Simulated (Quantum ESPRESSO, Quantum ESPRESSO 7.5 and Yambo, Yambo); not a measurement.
# A GW chain in Yambo: BaO2 (I4/mmm)

How does a plane-wave GW calculation on BaO2 (I4/mmm) run from the first input to the gap?

Program: Quantum ESPRESSO 7.5 and Yambo 5.3.0. Level of theory: LDA and many-body steps on it, plane waves. Results are calculated unless marked as measured.

**1. The structure**

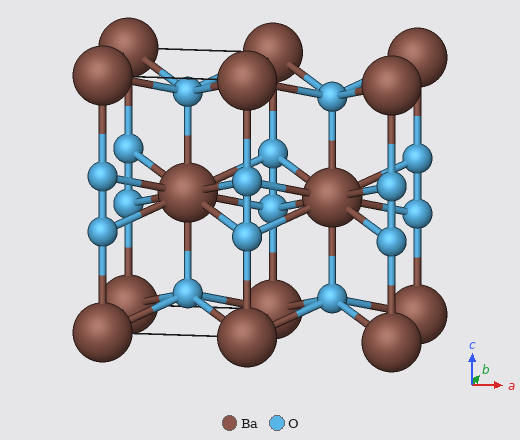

The cell as given, slightly off an axis (barium brown, oxygen blue). 2×1×1 cells are drawn. This picture shows the conventional cell, with its axes. Some periodic images of atoms are drawn too.

Geometry: measured (diffraction); atoms relaxed with LDA. The runs that relaxed it are not among those shown. Spin-orbit coupling is left out unless a step names it.

**2. Ground state**

This step: Quantum ESPRESSO 7.5; DFT, LDA, plane waves, norm-conserving pseudopotentials.

The ground-state density comes first.

Contents of pw.in:

```
&control
  calculation = 'scf'
  prefix = 'x'
  outdir = 'o'
  pseudo_dir = 'pseudo'
/
&system
  ibrav = 0
  nat = 3
  ntyp = 2
  ecutwfc = 72.0
  nbnd = 16
  force_symmorphic = .true.
/
&electrons
  conv_thr = 1e-10
  electron_maxstep = 80
  mixing_beta = 0.5
/
ATOMIC_SPECIES
  Ba 137.33 Ba.upf
  O 15.999 O.upf
CELL_PARAMETERS angstrom
  -1.9008000000 1.9008000000 3.3893000000
  1.9008000000 -1.9008000000 3.3893000000
  1.9008000000 1.9008000000 -3.3893000000
ATOMIC_POSITIONS crystal
  Ba 0.0000000000 0.0000000000 0.0000000000
  O 0.3922959898 0.3922959898 0.0000000000
  O 0.6077040102 0.6077040102 0.0000000000
K_POINTS automatic
  8 8 8 0 0 0
```

Command:

```bash
> OMP_NUM_THREADS=1 mpirun -n 4 pw.x -nk 4 -in pw.in > pw.out
```

Output:

```text
Program PWSCF v.7.5 starts

     This program is part of the open-source Quantum ESPRESSO suite
     for quantum simulation of materials; please cite
         "P. Giannozzi et al., J. Phys.:Condens. Matter 21 395502 (2009);
         "P. Giannozzi et al., J. Phys.:Condens. Matter 29 465901 (2017);
         "P. Giannozzi et al., J. Chem. Phys. 152 154105 (2020);
     in publications or presentations arising from this work. More details at
     Message from routine setup:
     using ibrav=0 with symmetry is DISCOURAGED, use correct ibrav instead

     G-vector sticks info

     bravais-lattice index     =            0
     lattice parameter (alat)  =       8.1748  a.u.
     unit-cell volume          =     330.5517 (a.u.)^3
     number of atoms/cell      =            3
     number of atomic types    =            2
     number of electrons       =        22.00
     number of Kohn-Sham states=           16
     kinetic-energy cutoff     =      72.0000  Ry
     charge density cutoff     =     288.0000  Ry
     scf convergence threshold =      1.0E-10
     mixing beta               =       0.5000
     number of iterations used =            8  plain     mixing
     Exchange-correlation= SLA  PW   NOGX NOGC
                           (   1   4   0   0   0   0   0)

     celldm(1)=   8.174772  celldm(2)=   0.000000  celldm(3)=   0.000000
     celldm(4)=   0.000000  celldm(5)=   0.000000  celldm(6)=   0.000000

     crystal axes: (cart. coord. in units of alat)
               a(1) = (  -0.439400   0.439400   0.783490 )
               a(2) = (   0.439400  -0.439400   0.783490 )
               a(3) = (   0.439400   0.439400  -0.783490 )

     reciprocal axes: (cart. coord. in units 2 pi/alat)
               b(1) = (  0.000000  1.137916  0.638171 )
               b(2) = (  1.137916  0.000000  0.638171 )
               b(3) = (  1.137916  1.137916  0.000000 )
     Pseudo is Norm-conserving + core correction, Zval = 10.0
     Generated using ONCVPSP code by D. R. Hamann
     Using radial grid of 1912 points,  6 beta functions with:
     Pseudo is Norm-conserving + core correction, Zval =  6.0
     Generated using ONCVPSP code by D. R. Hamann
     Using radial grid of  926 points,  5 beta functions with:
     Ba               10.00   137.33000     Ba( 1.00)
     O                 6.00    15.99900     O ( 1.00)

     16 Sym. Ops., with inversion, found

   Cartesian axes

     site n.     atom                  positions (alat units)
         1        Ba     tau(   1) = (   0.0000000   0.0000000   0.0000000  )
         2        O      tau(   2) = (   0.0000000   0.0000000   0.6147197  )
         3        O      tau(   3) = (  -0.0000000  -0.0000000   0.9522596  )

     number of k points=    59
                       cart. coord. in units 2pi/alat
        k(    1) = (   0.0000000   0.0000000   0.0000000), wk =   0.0039062
        k(    2) = (   0.1422395   0.1422395   0.0000000), wk =   0.0156250
        k(    3) = (   0.2844791   0.2844791   0.0000000), wk =   0.0156250
        k(    4) = (   0.4267186   0.4267186   0.0000000), wk =   0.0156250
        k(    5) = (  -0.5689582  -0.5689582   0.0000000), wk =   0.0078125
        k(    6) = (   0.1422395   0.0000000   0.0797713), wk =   0.0312500
        k(    7) = (   0.2844791   0.1422395   0.0797713), wk =   0.0625000
        k(    8) = (   0.4267186   0.2844791   0.0797713), wk =   0.0625000
        k(    9) = (   0.5689582   0.4267186   0.0797713), wk =   0.0625000
        k(   10) = (   0.2844791   0.0000000   0.1595426), wk =   0.0312500
     [... 47 further rows ...]
        k(   58) = (  -0.9956768  -0.1422395   0.0000000), wk =   0.0156250
        k(   59) = (  -1.1379164  -1.1379164  -0.6381705), wk =   0.0039062

     Dense  grid:    27291 G-vectors     FFT dimensions: (  45,  45,  45)

     Initial potential from superposition of free atoms

     starting charge      21.9858, renormalised to      22.0000
     Starting wfcs are   13 randomized atomic wfcs +    3 random wfcs

     per-process dynamical memory:    33.9 Mb

     Self-consistent Calculation

     iteration #  1     ecut=    72.00 Ry     beta= 0.50

     total energy              =    -122.38303304 Ry
     estimated scf accuracy    <       0.36105061 Ry

     iteration #  2     ecut=    72.00 Ry     beta= 0.50

     total energy              =    -122.46202576 Ry
     estimated scf accuracy    <       0.07559014 Ry

     iteration #  3     ecut=    72.00 Ry     beta= 0.50

     total energy              =    -122.47470379 Ry
     estimated scf accuracy    <       0.00641775 Ry

     iteration #  4     ecut=    72.00 Ry     beta= 0.50

     total energy              =    -122.47507871 Ry
     estimated scf accuracy    <       0.00016626 Ry

     iteration #  5     ecut=    72.00 Ry     beta= 0.50

     total energy              =    -122.47509384 Ry
     estimated scf accuracy    <       0.00000575 Ry

     iteration #  6     ecut=    72.00 Ry     beta= 0.50

     total energy              =    -122.47509454 Ry
     estimated scf accuracy    <       0.00000042 Ry

     iteration #  7     ecut=    72.00 Ry     beta= 0.50

     total energy              =    -122.47509465 Ry
     estimated scf accuracy    <       0.00000003 Ry

     iteration #  8     ecut=    72.00 Ry     beta= 0.50

     total energy              =    -122.47509465 Ry
     estimated scf accuracy    <          1.3E-09 Ry

     iteration #  9     ecut=    72.00 Ry     beta= 0.50

     total energy              =    -122.47509465 Ry
     estimated scf accuracy    <          1.1E-10 Ry

     iteration # 10     ecut=    72.00 Ry     beta= 0.50

     End of self-consistent calculation

          k = 0.0000 0.0000 0.0000 (  3385 PWs)   bands (ev):

   -17.7392 -12.1808  -5.3638  -2.3717  -2.3717  -2.3541   2.0471   4.8931
     4.8931   7.4058   7.4058  11.6959  12.9636  13.8266  15.6149  16.3676

          k = 0.1422 0.1422 0.0000 (  3403 PWs)   bands (ev):

   -17.6738 -12.2714  -5.4206  -2.5265  -2.3424  -2.2636   2.1258   4.2534
     4.9235   7.2113   7.7290  12.4116  13.7296  13.7817  15.6029  15.7132

          k = 0.2845 0.2845 0.0000 (  3410 PWs)   bands (ev):

   -17.5234 -12.4186  -5.5797  -2.8767  -2.4955  -2.2422   2.3372   3.8577
     5.0413   6.7793   8.2973  13.6737  14.3168  14.7600  15.0635  15.3413

          k = 0.4267 0.4267 0.0000 (  3396 PWs)   bands (ev):

     [... further k-points ...]

     highest occupied, lowest unoccupied level (ev):     8.6013   10.5066

!    total energy              =    -122.47509465 Ry
     estimated scf accuracy    <          1.2E-11 Ry

     The total energy is the sum of the following terms:
     one-electron contribution =     -23.18043867 Ry
     hartree contribution      =      24.93625592 Ry
     xc contribution           =     -29.79699252 Ry
     ewald contribution        =     -94.43391938 Ry

     convergence has been achieved in  10 iterations

     XML data file, charge density, pseudopotentials, collected wavefunctions

=------------------------------------------------------------------------------=
   JOB DONE.
=------------------------------------------------------------------------------=
```

Run time: 30 s. Hardware: 4 MPI ranks of Intel Xeon Platinum 8259CL at 2.50GHz (Skylake/Cascade Lake), shared host; peak memory 0.32 GiB; 2 min of CPU time.

Numbers from this step:

```
total energy               : -1666.3586 eV
gap                        : 1.905 eV
k of the valence top       : -0.5, -0.5, -0.5
k of the conduction bottom : -0.5, -0.5, -0.5
least direct gap           : 1.905 eV
```

The gap is direct, at (-0.500, -0.500, -0.500).

**3. Bands along the symmetry lines**

The cheap functional maps the bands first; the places of the edges decide which points the dearer methods must see.

Contents of pw.in:

```
&control
  calculation = 'bands'
  prefix = 'x'
  outdir = 'o'
  pseudo_dir = 'pseudo'
/
&system
  ibrav = 0
  nat = 3
  ntyp = 2
  ecutwfc = 72.0
  nbnd = 17
  force_symmorphic = .true.
/
&electrons
  conv_thr = 1e-9
  electron_maxstep = 80
  diago_full_acc = .true.
  diago_thr_init = 5e-6
/
ATOMIC_SPECIES
  Ba 137.33 Ba.upf
  O 15.999 O.upf
CELL_PARAMETERS angstrom
  -1.9008000000 1.9008000000 3.3893000000
  1.9008000000 -1.9008000000 3.3893000000
  1.9008000000 1.9008000000 -3.3893000000
ATOMIC_POSITIONS crystal
  Ba 0.0000000000 0.0000000000 0.0000000000
  O 0.3922959898 0.3922959898 0.0000000000
  O 0.6077040102 0.6077040102 0.0000000000
K_POINTS crystal
  76
  0.00000000 0.00000000 0.00000000 1
  0.00000000 0.00000000 0.06250000 1
  0.00000000 0.00000000 0.12500000 1
  0.00000000 0.00000000 0.18750000 1
  0.00000000 0.00000000 0.25000000 1
  0.00000000 0.00000000 0.31250000 1
  0.00000000 0.00000000 0.37500000 1
  0.00000000 0.00000000 0.43750000 1
  0.00000000 0.00000000 0.50000000 1
  0.03125000 0.03125000 0.46875000 1
  0.06250000 0.06250000 0.43750000 1
  0.09375000 0.09375000 0.40625000 1
  0.12500000 0.12500000 0.37500000 1
  0.15625000 0.15625000 0.34375000 1
  0.18750000 0.18750000 0.31250000 1
  0.21875000 0.21875000 0.28125000 1
  0.25000000 0.25000000 0.25000000 1
  0.21875000 0.28125000 0.21875000 1
  0.18750000 0.31250000 0.18750000 1
  0.15625000 0.34375000 0.15625000 1
  0.12500000 0.37500000 0.12500000 1
  0.09375000 0.40625000 0.09375000 1
  0.06250000 0.43750000 0.06250000 1
  0.03125000 0.46875000 0.03125000 1
  0.00000000 0.50000000 0.00000000 1
  0.00000000 0.43750000 0.00000000 1
  0.00000000 0.37500000 0.00000000 1
  0.00000000 0.31250000 0.00000000 1
  0.00000000 0.25000000 0.00000000 1
  0.00000000 0.18750000 0.00000000 1
  0.00000000 0.12500000 0.00000000 1
  0.00000000 0.06250000 0.00000000 1
  0.00000000 0.00000000 0.00000000 1
  0.06250000 0.06250000 -0.06250000 1
  0.12500000 0.12500000 -0.12500000 1
  0.18750000 0.18750000 -0.18750000 1
  0.25000000 0.25000000 -0.25000000 1
  0.31250000 0.31250000 -0.31250000 1
  0.37500000 0.37500000 -0.37500000 1
  0.43750000 0.43750000 -0.43750000 1
  0.50000000 0.50000000 -0.50000000 1
  0.47857885 0.52142115 -0.47857885 1
  0.45715770 0.54284230 -0.45715770 1
  0.43573656 0.56426344 -0.43573656 1
  0.41431541 0.58568459 -0.41431541 1
  0.39289426 0.60710574 -0.39289426 1
  0.37147312 0.62852688 -0.37147312 1
  0.35005197 0.64994803 -0.35005197 1
  0.32863082 0.67136918 -0.32863082 1
  -0.32863082 0.32863082 0.32863082 1
  -0.28755197 0.28755197 0.28755197 1
  -0.24647311 0.24647311 0.24647311 1
  -0.20539426 0.20539426 0.20539426 1
  -0.16431541 0.16431541 0.16431541 1
  -0.12323656 0.12323656 0.12323656 1
  -0.08215770 0.08215770 0.08215770 1
  -0.04107885 0.04107885 0.04107885 1
  0.00000000 0.00000000 0.00000000 1
  0.00000000 0.00000000 0.50000000 1
  -0.01965771 0.01965771 0.50000000 1
  -0.03931541 0.03931541 0.50000000 1
  -0.05897312 0.05897312 0.50000000 1
  -0.07863083 0.07863083 0.50000000 1
  -0.09828853 0.09828853 0.50000000 1
  -0.11794624 0.11794624 0.50000000 1
  -0.13760394 0.13760394 0.50000000 1
  -0.15726165 0.15726165 0.50000000 1
  0.50000000 0.50000000 -0.15726165 1
  0.50000000 0.50000000 -0.20010394 1
  0.50000000 0.50000000 -0.24294624 1
  0.50000000 0.50000000 -0.28578853 1
  0.50000000 0.50000000 -0.32863082 1
  0.50000000 0.50000000 -0.37147312 1
  0.50000000 0.50000000 -0.41431541 1
  0.50000000 0.50000000 -0.45715771 1
  0.50000000 0.50000000 -0.50000000 1
```

Output:

```text
[banner, memory and clock lines left out]
Program PWSCF v.7.5 starts

     Atomic positions and unit cell read from directory:
     o/x.save/

     Message from routine setup:
     using ibrav=0 with symmetry is DISCOURAGED, use correct ibrav instead

     G-vector sticks info

     bravais-lattice index     =            0
     lattice parameter (alat)  =       8.1748  a.u.
     unit-cell volume          =     330.5517 (a.u.)^3
     number of atoms/cell      =            3
     number of atomic types    =            2
     number of electrons       =        22.00
     number of Kohn-Sham states=           17
     kinetic-energy cutoff     =      72.0000  Ry
     charge density cutoff     =     288.0000  Ry
     Exchange-correlation= SLA  PW   NOGX NOGC
                           (   1   4   0   0   0   0   0)

     celldm(1)=   8.174772  celldm(2)=   0.000000  celldm(3)=   0.000000
     celldm(4)=   0.000000  celldm(5)=   0.000000  celldm(6)=   0.000000

     crystal axes: (cart. coord. in units of alat)
               a(1) = (  -0.439400   0.439400   0.783490 )
               a(2) = (   0.439400  -0.439400   0.783490 )
               a(3) = (   0.439400   0.439400  -0.783490 )

     reciprocal axes: (cart. coord. in units 2 pi/alat)
               b(1) = (  0.000000  1.137916  0.638171 )
               b(2) = (  1.137916  0.000000  0.638171 )
               b(3) = (  1.137916  1.137916  0.000000 )
     Pseudo is Norm-conserving + core correction, Zval = 10.0
     Generated using ONCVPSP code by D. R. Hamann
     Using radial grid of 1912 points,  6 beta functions with:
     Pseudo is Norm-conserving + core correction, Zval =  6.0
     Generated using ONCVPSP code by D. R. Hamann
     Using radial grid of  926 points,  5 beta functions with:
     Ba               10.00   137.33000     Ba( 1.00)
     O                 6.00    15.99900     O ( 1.00)

     16 Sym. Ops., with inversion, found

   Cartesian axes

     site n.     atom                  positions (alat units)
         1        Ba     tau(   1) = (   0.0000000   0.0000000   0.0000000  )
         2        O      tau(   2) = (   0.0000000   0.0000000   0.6147197  )
         3        O      tau(   3) = (  -0.0000000  -0.0000000   0.9522596  )

     number of k points=    76
                       cart. coord. in units 2pi/alat
        k(    1) = (   0.0000000   0.0000000   0.0000000), wk =   0.0263158
        k(    2) = (   0.0711198   0.0711198   0.0000000), wk =   0.0263158
        k(    3) = (   0.1422395   0.1422395   0.0000000), wk =   0.0263158
[...]
[... 64 further rows ...]
        k(   75) = (   0.0487509   0.0487509   0.6381705), wk =   0.0263158
        k(   76) = (   0.0000000   0.0000000   0.6381705), wk =   0.0263158

     Dense  grid:    27291 G-vectors     FFT dimensions: (  45,  45,  45)

     The potential is recalculated from file :
     o/x.save/charge-density

     Starting wfcs are   13 randomized atomic wfcs +    4 random wfcs

     Band Structure Calculation

     End of band structure calculation

          k = 0.0000 0.0000 0.0000 (  3385 PWs)   bands (ev):

   -17.7392 -12.1808  -5.3638  -2.3717  -2.3717  -2.3540   2.0470   4.8930
     4.8930   7.4058   7.4058  11.6959  12.9636  13.8266  15.6149  15.7765
    16.3678

          k = 0.0711 0.0711 0.0000 (  3389 PWs)   bands (ev):

   -17.7220 -12.2061  -5.3780  -2.4125  -2.3529  -2.3331   2.0671   4.6923
[...]
16.0395

          k = 0.1422 0.1422 0.0000 (  3403 PWs)   bands (ev):

[...]
15.8810

[...]
k =-0.0000-0.0000 0.3989 (  3417 PWs)   bands (ev):

[...]
k = 0.0975-0.0000 0.6382 (  3420 PWs)   bands (ev):

[...]
k = 0.6544-0.0000 0.0000 (  3420 PWs)   bands (ev):

[...]
k = 0.5609 0.0000-0.0000 (  3408 PWs)   bands (ev):

[...]
k = 0.4674 0.0000-0.0000 (  3406 PWs)   bands (ev):

[...]
k = 0.6137 0.5242-0.0000 (  3428 PWs)   bands (ev):

[...]
k = 0.7255 0.4124-0.0000 (  3420 PWs)   bands (ev):

[...]
k = 0.7479 0.3900-0.0000 (  3424 PWs)   bands (ev):

[...]
k = 0.0488 0.0488 0.6382 (  3430 PWs)   bands (ev):

[...]
17.2236

          k = 0.0000 0.0000 0.6382 (  3438 PWs)   bands (ev):

   -17.5466 -12.3041  -6.6806  -2.6511  -2.6511  -1.5038   3.0339   4.9273
     4.9273   8.6013   8.6013  10.5066  13.0149  14.3102  16.5208  17.1636
    17.2483

     XML data file, pseudopotentials, collected wavefunctions
```

It took 8.8 s on 4 MPI ranks; peak memory 0.25 GiB.

Numbers from this step:

```yaml
gap: 1.905 eV
k_of_the_valence_top: 0.5, 0.5, -0.5
k_of_the_conduction_bottom: 0.5, 0.5, -0.5
least_direct_gap: 1.905 eV
```

The gap is 1.905 eV, as in the run before at this level.

Electronic bands along the path, in eV, zero at the top of the highest filled band:

| point | band 8 | band 9 | band 10 | band 11 | band 12 | band 13 | band 14 | band 15 |
| --- | --- | --- | --- | --- | --- | --- | --- | --- |
| Γ | -3.71 | -3.71 | -1.20 | -1.20 | 3.09 | 4.36 | 5.23 | 7.01 |
| X | -3.36 | -3.32 | -2.36 | -0.26 | 4.93 | 6.21 | 6.47 | 7.92 |
| P | -3.42 | -3.42 | -1.25 | -1.25 | 3.54 | 6.35 | 6.35 | 6.50 |
| N | -4.98 | -4.83 | -0.48 | -0.35 | 3.10 | 4.83 | 5.88 | 7.10 |
| Γ | -3.71 | -3.71 | -1.20 | -1.20 | 3.09 | 4.36 | 5.23 | 7.01 |
| M | -3.67 | -3.67 | 0.00 | 0.00 | 1.91 | 4.41 | 5.71 | 7.92 |
| S | -4.65 | -4.53 | -0.30 | -0.19 | 4.29 | 4.53 | 5.55 | 7.55 |
| jump to S0 | -4.65 | -4.53 | -0.30 | -0.19 | 4.29 | 4.53 | 5.55 | 7.55 |
| Γ | -3.71 | -3.71 | -1.20 | -1.20 | 3.09 | 4.36 | 5.23 | 7.01 |
| jump to X | -3.36 | -3.32 | -2.36 | -0.26 | 4.93 | 6.21 | 6.47 | 7.92 |
| R | -4.23 | -3.46 | -1.61 | -0.20 | 4.79 | 5.86 | 6.53 | 7.30 |
| jump to G | -4.23 | -3.46 | -1.61 | -0.20 | 4.79 | 5.86 | 6.53 | 7.30 |
| M | -3.67 | -3.67 | 0.00 | 0.00 | 1.91 | 4.41 | 5.71 | 7.92 |

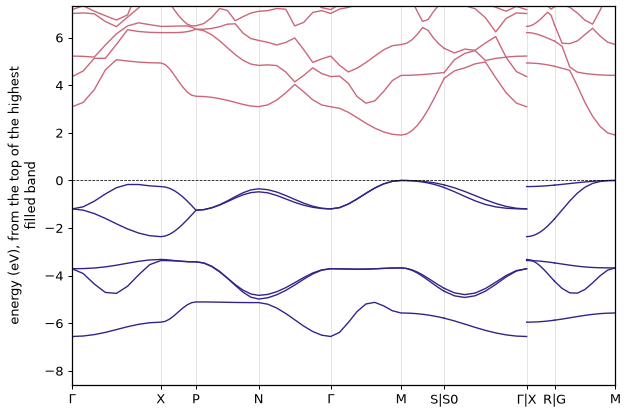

Electronic bands along the path; lines of filled and empty bands in two colours.

(Part 1 of 3 ends here.)

[Paths, hosts, dates, memory and timing lines, banners, echoed tables and standing remarks are left out of the program output.]

[Logs are printed without paths, hosts, clocks, repeated set-up lines and the standing remarks that a program may print on its own settings, such as how far it seeks lower states.]

[Runs of the session that timed out or met a known fault of the program may be left out.]

[Hosts, paths, dates, database ids (printed as entryN), source tags and the programs' standing remarks are cut or masked in the printed files.]
